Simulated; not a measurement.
# Run report: SnH3O (charge −1), single-point calculation

System: SnH3O, charge −1.
Method: RKS PBE-D4/def2-TZVPPD.

The geometry is a minimum found at another level. The geometry comes from this level: PBE0-D4/def2-TZVPD.

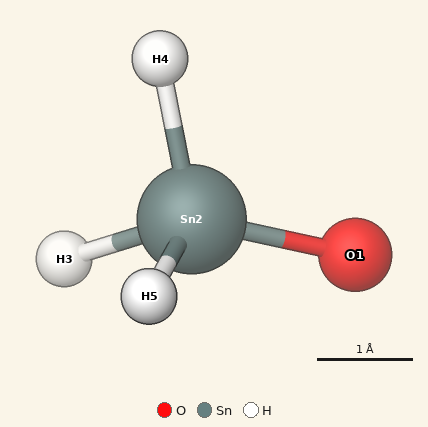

**Figure 1.** The structure as given in the input (ball-and-stick view, seen at a tilt; atoms are numbered from 1 in the order of the input). Sticks mark near contacts. Bond lengths as drawn: H–Sn 1.76 Å and O–Sn 1.88 Å.

**The input**
```yaml
crystal:
  periodic: [false, false, false]
  atoms:
    - {symbol: O, position_ang: [-0.760437, 0.230763, 1.801455]}
    - {symbol: Sn, position_ang: [-0.034167, 0.010367, 0.080950]}
    - {symbol: H, position_ang: [-1.009482, 0.623194, -1.255514]}
    - {symbol: H, position_ang: [0.280813, -1.651965, -0.419430]}
    - {symbol: H, position_ang: [1.523262, 0.787651, -0.207461]}
basis:
  gaussian: {orbitals: "def2-TZVPPD.json"}
total_charge: -1
hamiltonian: {xc: pbe, dispersion: d4}
```

Machine: 2 threads of Arm Neoverse V1, 23 GiB of memory available, shared host.

Command:
```bash
dft run in.yaml --threads 2 --pin off --events-out ev --progress --plain --max-ram 4352MiB
```

**The program's output**
```
Functional definition: PBE
  name "PBE"
  cite "Perdew, Burke & Ernzerhof, Phys. Rev. Lett. 77, 3865 (1996) doi:10.1103/PhysRevLett.77.3865"
  parent pbe
  parameter kappa = 0.804
  parameter beta = 0.06672455060314922
  exchange = pbe_x(kappa = kappa, mu = beta*pi^2/3)
  correlation = pbe_c(beta = beta)
765 factors; their error is unknown
mean field evaluation 1: about -7924.6982 eV, gradient 2.3e1 eV
mean field evaluation 2: about -7924.4283 eV, gradient 2.8e1 eV
mean field evaluation 4: about -7925.8025 eV, gradient 6.6e0 eV
mean field evaluation 8: about -7925.8882 eV, gradient 2.8e-2 eV
mean field evaluation 16: about -7925.8815 eV, gradient 2.4e-5 eV
mean field -7925.88148120 eV, -291.2707720788 hartree, gradient 2.4e-5 eV, S^2 0.000000; 0 other end points of the search recorded, 0 dependent functions left out
reference -7925.88152818 eV, -291.2707738052 hartree; 17, 17 occupied and 130, 130 virtual orbitals, 765 factors
Total energy: -7925.97472363 eV, -291.2741986747 hartree
```

**Key numbers**

```csv
quantity,value
outcome,converged
total energy,−7925.9747 eV
mean-field energy,−7925.8815 eV
dispersion energy,−0.0932 eV
SCF solution under orbital rotations,stable
wall time,1.4 s (CPU time 2.6 s)
peak memory,0.14 GiB
```
